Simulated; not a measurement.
C₂H₅BN (charge +1): geometry relaxation

The run: geometry relaxation of C₂H₅BN, charge +1. Method and program: RKS PBE-D4/def2-SVP.

Figures and captions count atoms from 1; the log counts them from 0 in places.

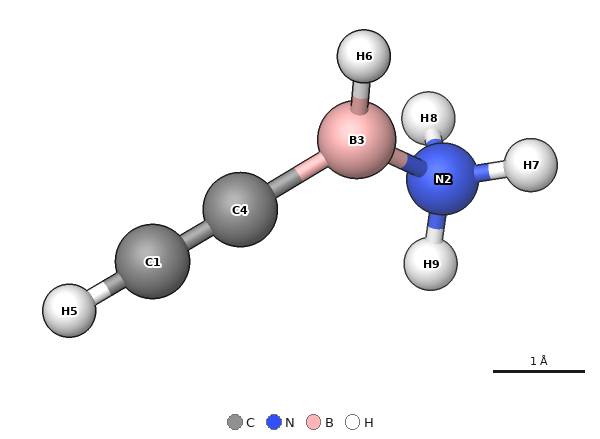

Figure 1. The input geometry (ball-and-stick view, seen at a tilt; atoms are numbered from 1 in the order of the input).

## The input
```yaml
crystal:
  periodic: [false, false, false]
  atoms:
    - {symbol: C, position_ang: [-1.681113, 0.264420, 1.545657]}
    - {symbol: N, position_ang: [0.732934, -0.478333, -1.074887]}
    - {symbol: B, position_ang: [0.572042, 0.393801, 0.157770]}
    - {symbol: C, position_ang: [-0.719783, 0.314535, 0.939723]}
    - {symbol: H, position_ang: [-2.593180, 0.217542, 2.121277]}
    - {symbol: H, position_ang: [1.310296, 1.201355, 0.614551]}
    - {symbol: H, position_ang: [1.700160, -0.782576, -1.185834]}
    - {symbol: H, position_ang: [0.578326, 0.152422, -1.861426]}
    - {symbol: H, position_ang: [0.087446, -1.261687, -1.175403]}
basis:
  gaussian: {orbitals: def2-SVP}
total_charge: 1
hamiltonian: {xc: pbe, dispersion: d4}
relax: {f_tol: 0.03, max_steps: 250}
```

Launched with:
```bash
dft run in.yaml --threads 2 --pin off --events-out ev --progress --plain --max-ram 4352MiB
```

## Log
```
Functional definition: PBE
  name "PBE"
  cite "Perdew, Burke & Ernzerhof, Phys. Rev. Lett. 77, 3865 (1996) doi:10.1103/PhysRevLett.77.3865"
  parent pbe
  parameter kappa = 0.804
  parameter beta = 0.06672455060314922
  exchange = pbe_x(kappa = kappa, mu = beta*pi^2/3)
  correlation = pbe_c(beta = beta)
932 factors; their error is unknown
mean field evaluation 1: about -4287.1135 eV, gradient 8.3e1 eV
mean field evaluation 2: about -4259.7894 eV, gradient 1.2e2 eV
mean field evaluation 4: about -4302.4498 eV, gradient 2.2e1 eV
mean field evaluation 8: about -4303.6313 eV, gradient 2.9e-1 eV
mean field evaluation 16: about -4303.5952 eV, gradient 3.0e-4 eV
mean field -4303.59522400 eV, -158.1542074003 hartree, gradient 7.2e-5 eV, S^2 0.000000; 0 other end points of the search recorded, 0 dependent functions left out
the calculation of the forces begins
reference -4303.59525671 eV, -158.1542086024 hartree; 14, 14 occupied and 67, 67 virtual orbitals, 932 factors
relax step   1: F+E_penalty+E_count = -4303.70377085 eV  Δ(F+E_penalty+E_count) = +0.000e0 eV  max|allowed force component| = 1.055e1 eV/Å  Δτ_max = 0.0000 Å  (27 SCF iters, accepted)
these checks for a lower state are left out or cut short: starts, cluster_reference, orbital_swaps, neighbouring_geometries, increment
932 factors; their error is unknown
mean field -4304.34474301 eV, -158.1817517160 hartree, gradient 2.4e-5 eV, S^2 0.000000; 0 other end points of the search recorded, 0 dependent functions left out
the calculation of the forces begins
reference -4304.34477532 eV, -158.1817529033 hartree; 14, 14 occupied and 67, 67 virtual orbitals, 932 factors
relax step   2: F+E_penalty+E_count = -4304.45152370 eV  Δ(F+E_penalty+E_count) = -7.478e-1 eV  max|allowed force component| = 1.173e0 eV/Å  Δτ_max = 0.1613 Å  (29 SCF iters, accepted)
these checks for a lower state are left out or cut short: starts, cluster_reference, orbital_swaps, neighbouring_geometries, increment
932 factors; their error is unknown
mean field evaluation 32: about -4304.3822 eV, gradient 2.2e-5 eV
mean field -4304.38221094 eV, -158.1831286371 hartree, gradient 2.2e-5 eV, S^2 0.000000; 0 other end points of the search recorded, 0 dependent functions left out
the calculation of the forces begins
reference -4304.38224306 eV, -158.1831298175 hartree; 14, 14 occupied and 67, 67 virtual orbitals, 932 factors
relax step   3: F+E_penalty+E_count = -4304.48890748 eV  Δ(F+E_penalty+E_count) = -3.738e-2 eV  max|allowed force component| = 4.775e-1 eV/Å  Δτ_max = 0.0566 Å  (28 SCF iters, accepted)
these checks for a lower state are left out or cut short: starts, cluster_reference, orbital_swaps, neighbouring_geometries, increment
932 factors; their error is unknown
mean field -4304.38534707 eV, -158.1832438877 hartree, gradient 2.3e-5 eV, S^2 0.000000; 0 other end points of the search recorded, 0 dependent functions left out
the calculation of the forces begins
reference -4304.38537912 eV, -158.1832450655 hartree; 14, 14 occupied and 67, 67 virtual orbitals, 932 factors
relax step   4: F+E_penalty+E_count = -4304.49207750 eV  Δ(F+E_penalty+E_count) = -3.170e-3 eV  max|allowed force component| = 2.697e-1 eV/Å  Δτ_max = 0.0923 Å  (28 SCF iters, accepted)
these checks for a lower state are left out or cut short: starts, cluster_reference, orbital_swaps, neighbouring_geometries, increment
932 factors; their error is unknown
mean field -4304.39129721 eV, -158.1834625512 hartree, gradient 2.2e-5 eV, S^2 0.000000; 0 other end points of the search recorded, 0 dependent functions left out
the calculation of the forces begins
reference -4304.39132929 eV, -158.1834637302 hartree; 14, 14 occupied and 67, 67 virtual orbitals, 932 factors
relax step   5: F+E_penalty+E_count = -4304.49813124 eV  Δ(F+E_penalty+E_count) = -6.054e-3 eV  max|allowed force component| = 3.545e-2 eV/Å  Δτ_max = 0.0591 Å  (28 SCF iters, accepted)
these checks for a lower state are left out or cut short: starts, cluster_reference, orbital_swaps, neighbouring_geometries, increment
932 factors; their error is unknown
mean field -4304.39265295 eV, -158.1835123736 hartree, gradient 2.3e-5 eV, S^2 0.000000; 0 other end points of the search recorded, 0 dependent functions left out
the calculation of the forces begins
reference -4304.39268505 eV, -158.1835135535 hartree; 14, 14 occupied and 67, 67 virtual orbitals, 932 factors
relax step   6: F+E_penalty+E_count = -4304.49938946 eV  Δ(F+E_penalty+E_count) = -1.258e-3 eV  max|allowed force component| = 1.149e-2 eV/Å  Δτ_max = 0.0491 Å  (29 SCF iters, accepted)
these checks for a lower state are left out or cut short: starts, cluster_reference, orbital_swaps, neighbouring_geometries, increment
932 factors; their error is unknown
mean field -4304.39300338 eV, -158.1835252517 hartree, gradient 2.3e-5 eV, S^2 0.000000; 0 other end points of the search recorded, 0 dependent functions left out
the calculation of the forces begins
reference -4304.39303551 eV, -158.1835264326 hartree; 14, 14 occupied and 67, 67 virtual orbitals, 932 factors
relax step   7: F+E_penalty+E_count = -4304.49963753 eV  Δ(F+E_penalty+E_count) = -2.481e-4 eV  max|allowed force component| = 6.804e-2 eV/Å  Δτ_max = 0.0532 Å  (29 SCF iters, accepted)
these checks for a lower state are left out or cut short: starts, cluster_reference, orbital_swaps, neighbouring_geometries, increment
932 factors; their error is unknown
mean field evaluation 64: about -4304.3931 eV, gradient 4.1e-5 eV
mean field -4304.39314037 eV, -158.1835302861 hartree, gradient 2.3e-5 eV, S^2 0.000000; 0 other end points of the search recorded, 0 dependent functions left out
the calculation of the forces begins
reference -4304.39317251 eV, -158.1835314672 hartree; 14, 14 occupied and 67, 67 virtual orbitals, 932 factors
relax step   8: F+E_penalty+E_count = -4304.49981250 eV  Δ(F+E_penalty+E_count) = -1.750e-4 eV  max|allowed force component| = 3.302e-2 eV/Å  Δτ_max = 0.0051 Å  (31 SCF iters, accepted)
these checks for a lower state are left out or cut short: starts, cluster_reference, orbital_swaps, neighbouring_geometries, increment
932 factors; their error is unknown
mean field -4304.39325399 eV, -158.1835344617 hartree, gradient 2.3e-5 eV, S^2 0.000000; 0 other end points of the search recorded, 0 dependent functions left out
the calculation of the forces begins
reference -4304.39328615 eV, -158.1835356433 hartree; 14, 14 occupied and 67, 67 virtual orbitals, 932 factors
relax step   9: F+E_penalty+E_count = -4304.49994255 eV  Δ(F+E_penalty+E_count) = -1.300e-4 eV  max|allowed force component| = 2.228e-3 eV/Å  Δτ_max = 0.0149 Å  (30 SCF iters, accepted)
```

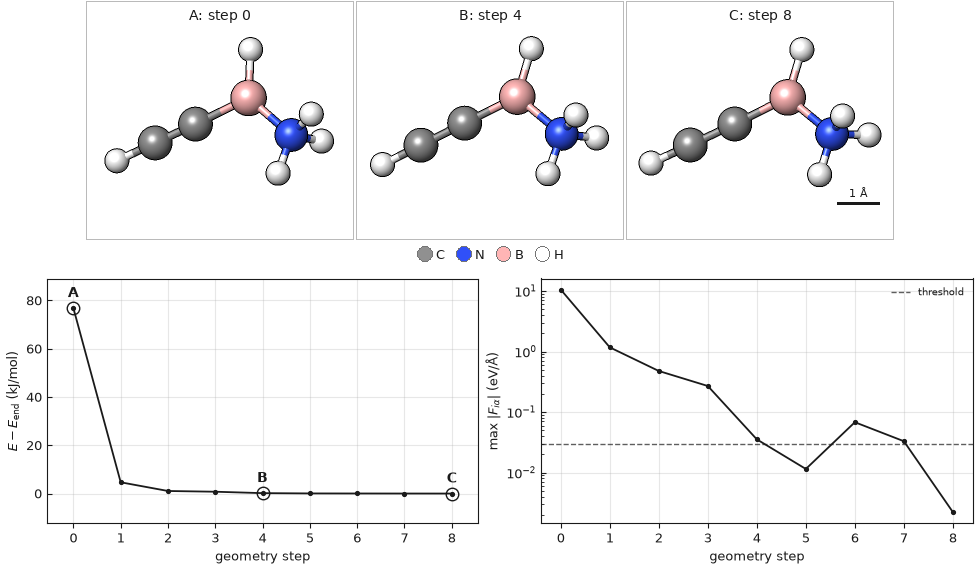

Figure 2. Frames of the relaxation (ball-and-stick view, seen at a tilt) above the curves, on which the letters mark them (the first geometry is step 0 here and step 1 in the log).

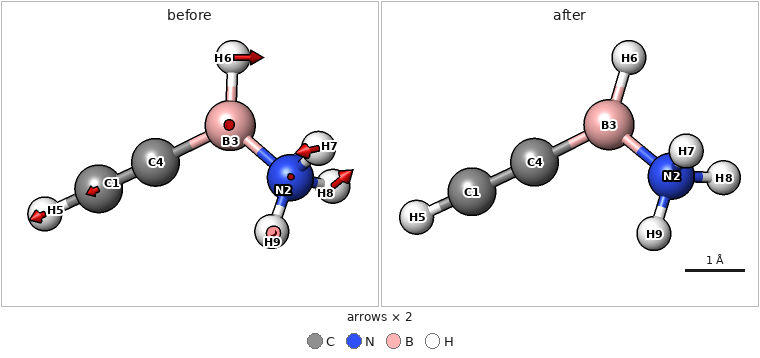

Figure 3. Before (left) and after (right) the relaxation, at one scale (ball-and-stick view, seen at a tilt). The red arrows give the displacements, magnified 2 times. The energy falls by 76.8 kJ/mol in 8 geometry steps. Largest force component: 11 eV/Å at the start, 0.0022 eV/Å at the end. The largest move after the best rigid fit is that of H6, 0.27 Å. By element the largest moves are H 0.27 Å, C 0.13 Å, B 0.10 Å, N 0.05 Å. Among the contacts that change: C1–C4 1.137 → 1.235 Å, N2–B3 1.519 → 1.567 Å, B3–C4 1.512 → 1.482 Å, B3–H6 1.186 → 1.206 Å. Among the angles that change: C4–B3–H6 111.6° → 127.8°, N2–B3–H6 129.6° → 113.9°, B3–N2–H8 104.8° → 110.2°. (Atoms are counted from 1 in the order of the input.)

```
932 factors; their error is unknown
mean field -4304.39325399 eV, -158.1835344617 hartree, gradient 2.3e-5 eV, S^2 0.000000; 1 other end points of the search recorded, 0 dependent functions left out
the calculation of the forces begins
reference -4304.39328615 eV, -158.1835356433 hartree; 14, 14 occupied and 67, 67 virtual orbitals, 932 factors
Total energy: -4304.49997470 eV, -158.1874563755 hartree
Atom 0 at    -1.756966     0.203459     1.626528 Å, force    -0.000194    -0.000945    -0.000764 eV/Å
Atom 1 at     0.738315    -0.431848    -1.081422 Å, force     0.001027    -0.000211    -0.000883 eV/Å
Atom 2 at     0.519938     0.482554     0.172110 Å, force     0.002228     0.001035    -0.001487 eV/Å
Atom 3 at    -0.727388     0.317183     0.954800 Å, force    -0.000442     0.000759     0.002098 eV/Å
Atom 4 at    -2.661113     0.111188     2.224883 Å, force     0.000562    -0.000162     0.000332 eV/Å
Atom 5 at     1.421304     1.257270     0.374259 Å, force    -0.002086    -0.001019    -0.001074 eV/Å
Atom 6 at     1.639417    -0.945066    -1.007217 Å, force    -0.001365     0.000211     0.001386 eV/Å
Atom 7 at     0.829777     0.150503    -1.938323 Å, force     0.001322    -0.000293     0.001038 eV/Å
Atom 8 at    -0.016156    -1.123763    -1.244190 Å, force    -0.001052     0.000625    -0.000646 eV/Å
Dipole moment:     0.368514    -0.424612    -0.796376 e Å
```

## Trajectory as extended XYZ (Å, eV, eV/Å), 9 frames, from step=1 to step=9
```
9
Properties=species:S:1:pos:R:3:forces:R:3 step=1 energy=-4303.70377
C    -1.6811    0.2644    1.5457  -10.0953  -0.5109   6.3762
N     0.7329   -0.4783   -1.0749    0.5745   0.5396   0.2363
B     0.5720    0.3938    0.1578   -1.9831   0.2164   1.9023
C    -0.7198    0.3145    0.9397   10.5486   0.1644  -7.0831
H    -2.5932    0.2175    2.1213   -0.1665   0.0157   0.1344
H     1.3103    1.2014    0.6146    1.0608   0.1206  -0.6056
H     1.7002   -0.7826   -1.1858    0.7029  -0.4614  -0.1466
H     0.5783    0.1524   -1.8614   -0.2000   0.4531  -0.9021
H     0.0874   -1.2617   -1.1754   -0.4418  -0.5375   0.0882
9
Properties=species:S:1:pos:R:3:forces:R:3 step=2 energy=-4304.45152
C    -1.7712    0.2507    1.5950    0.4187   0.0157  -0.2730
N     0.7530   -0.4560   -1.0774    0.2204   0.1178  -0.2382
B     0.5630    0.4060    0.1763   -0.6156   0.5089   1.1734
C    -0.7243    0.3084    0.9372    0.0611  -0.1300  -0.1680
H    -2.6855    0.2039    2.1740   -0.1491   0.0030   0.1065
H     1.4339    1.1814    0.5127    0.0799  -0.2341  -0.3497
H     1.7270   -0.7868   -1.1843    0.1341  -0.1554  -0.0034
H     0.5939    0.1630   -1.8945   -0.0594   0.0346  -0.2325
H     0.0973   -1.2492   -1.1576   -0.0900  -0.1605  -0.0150
9
Properties=species:S:1:pos:R:3:forces:R:3 step=3 energy=-4304.48891
C    -1.7787    0.2428    1.5983    0.2699   0.0118  -0.1773
N     0.7539   -0.4427   -1.0740    0.0300  -0.0498  -0.2625
B     0.5485    0.4218    0.1938   -0.0592   0.3014   0.4775
C    -0.7313    0.3087    0.9421   -0.1413  -0.0508   0.0578
H    -2.6961    0.1911    2.1798   -0.0205   0.0002   0.0149
H     1.4641    1.1664    0.4674   -0.0643  -0.1013  -0.0960
H     1.7266   -0.7952   -1.1630   -0.0226  -0.0305   0.0294
H     0.6082    0.1646   -1.9086   -0.0012  -0.0470  -0.0100
H     0.0918   -1.2361   -1.1545    0.0092  -0.0340  -0.0339
9
Properties=species:S:1:pos:R:3:forces:R:3 step=4 energy=-4304.49208
C    -1.7697    0.2277    1.6051    0.0289  -0.0033  -0.0211
N     0.7374   -0.4423   -1.0777    0.1497   0.1100   0.1313
B     0.5492    0.4494    0.2074   -0.2697  -0.1316  -0.1846
C    -0.7245    0.3107    0.9528    0.0241   0.0294   0.0998
H    -2.6872    0.1626    2.1860   -0.0107  -0.0051  -0.0009
H     1.4606    1.2049    0.4238    0.0569  -0.0108   0.0080
H     1.6941   -0.8452   -1.0925    0.0123  -0.0156  -0.1035
H     0.6715    0.1663   -1.9187    0.0633  -0.0103  -0.0313
H     0.0557   -1.2127   -1.2046   -0.0547   0.0373   0.1023
9
Properties=species:S:1:pos:R:3:forces:R:3 step=5 energy=-4304.49813
C    -1.7609    0.2167    1.6103   -0.0018  -0.0067  -0.0197
N     0.7367   -0.4345   -1.0730   -0.0086  -0.0091  -0.0090
B     0.5421    0.4678    0.1927    0.0354   0.0273   0.0201
C    -0.7121    0.3238    0.9679   -0.0214  -0.0178  -0.0181
H    -2.6872    0.1257    2.1733    0.0023   0.0098   0.0291
H     1.4603    1.2221    0.3998   -0.0180  -0.0058  -0.0005
H     1.6721   -0.8866   -1.0715    0.0014   0.0056  -0.0070
H     0.7195    0.1574   -1.9287    0.0204  -0.0037   0.0000
H     0.0166   -1.1710   -1.1895   -0.0098   0.0003   0.0049
9
Properties=species:S:1:pos:R:3:forces:R:3 step=6 energy=-4304.49939
C    -1.7613    0.2123    1.6177   -0.0042  -0.0052  -0.0045
N     0.7391   -0.4339   -1.0778    0.0049  -0.0077  -0.0115
B     0.5306    0.4717    0.1834   -0.0085  -0.0070  -0.0027
C    -0.7239    0.3171    0.9568   -0.0038   0.0043   0.0076
H    -2.6740    0.1262    2.2039    0.0036   0.0021   0.0049
H     1.4396    1.2344    0.3935    0.0051   0.0078   0.0013
H     1.6631   -0.9084   -1.0465    0.0001  -0.0046   0.0051
H     0.7681    0.1558   -1.9345    0.0006   0.0016  -0.0011
H     0.0059   -1.1539   -1.2150    0.0021   0.0087   0.0009
9
Properties=species:S:1:pos:R:3:forces:R:3 step=7 energy=-4304.49964
C    -1.7597    0.2063    1.6263   -0.0035  -0.0036   0.0030
N     0.7404   -0.4326   -1.0819    0.0301  -0.0043  -0.0564
B     0.5192    0.4790    0.1737    0.0053  -0.0134  -0.0164
C    -0.7310    0.3149    0.9522    0.0003   0.0071   0.0099
H    -2.6625    0.1182    2.2279    0.0085  -0.0004  -0.0099
H     1.4216    1.2508    0.3797    0.0022   0.0088   0.0045
H     1.6487   -0.9377   -1.0154   -0.0680   0.0296   0.0012
H     0.8210    0.1533   -1.9401   -0.0095  -0.0457   0.0671
H    -0.0106   -1.1307   -1.2409    0.0348   0.0219  -0.0030
9
Properties=species:S:1:pos:R:3:forces:R:3 step=8 energy=-4304.49981
C    -1.7588    0.2061    1.6251   -0.0047  -0.0037   0.0018
N     0.7396   -0.4326   -1.0809    0.0119  -0.0032  -0.0330
B     0.5213    0.4791    0.1746    0.0040  -0.0021  -0.0081
C    -0.7286    0.3161    0.9538    0.0017   0.0041   0.0064
H    -2.6636    0.1165    2.2232    0.0044   0.0004  -0.0037
H     1.4239    1.2514    0.3795   -0.0005   0.0020   0.0018
H     1.6473   -0.9369   -1.0170   -0.0300   0.0136   0.0028
H     0.8167    0.1528   -1.9385   -0.0021  -0.0211   0.0326
H    -0.0106   -1.1311   -1.2384    0.0153   0.0099  -0.0005
9
Properties=species:S:1:pos:R:3:forces:R:3 step=9 energy=-4304.49994
C    -1.7570    0.2035    1.6265   -0.0002  -0.0009  -0.0008
N     0.7383   -0.4318   -1.0814    0.0010  -0.0002  -0.0009
B     0.5199    0.4826    0.1721    0.0022   0.0010  -0.0015
C    -0.7274    0.3172    0.9548   -0.0004   0.0008   0.0021
H    -2.6611    0.1112    2.2249    0.0006  -0.0002   0.0003
H     1.4213    1.2573    0.3743   -0.0021  -0.0010  -0.0011
H     1.6394   -0.9451   -1.0072   -0.0014   0.0002   0.0014
H     0.8298    0.1505   -1.9383    0.0013  -0.0003   0.0010
H    -0.0162   -1.1238   -1.2442   -0.0011   0.0006  -0.0006
```

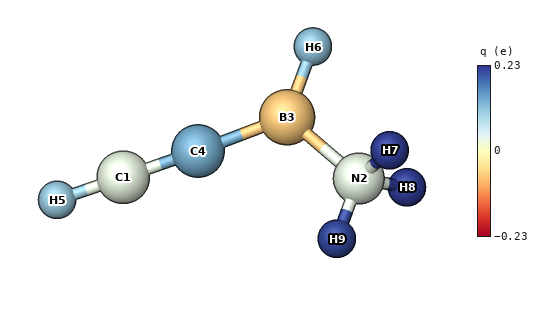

Figure 4. Mulliken charges, as the colour of each atom (ball-and-stick view, seen at a tilt; atoms are numbered from 1 in the order of the input). By element: C +0.03 to +0.13, N +0.03, B −0.06 and H +0.10 to +0.22 e.

## Summary

| quantity | value |
| --- | --- |
| outcome | converged |
| total energy | −4304.5000 eV |
| mean-field energy | −4304.3933 eV |
| dispersion energy | −0.1067 eV |
| SCF solution under orbital rotations | stable |
| largest force (length of the vector) at the end | 0.003 eV/Å |
| hardware | 2 threads of Intel Xeon @ 2.50GHz, 11 GiB of memory available, shared host |
| wall time | 17 s (CPU time 31 s) |
| peak memory | 0.14 GiB |
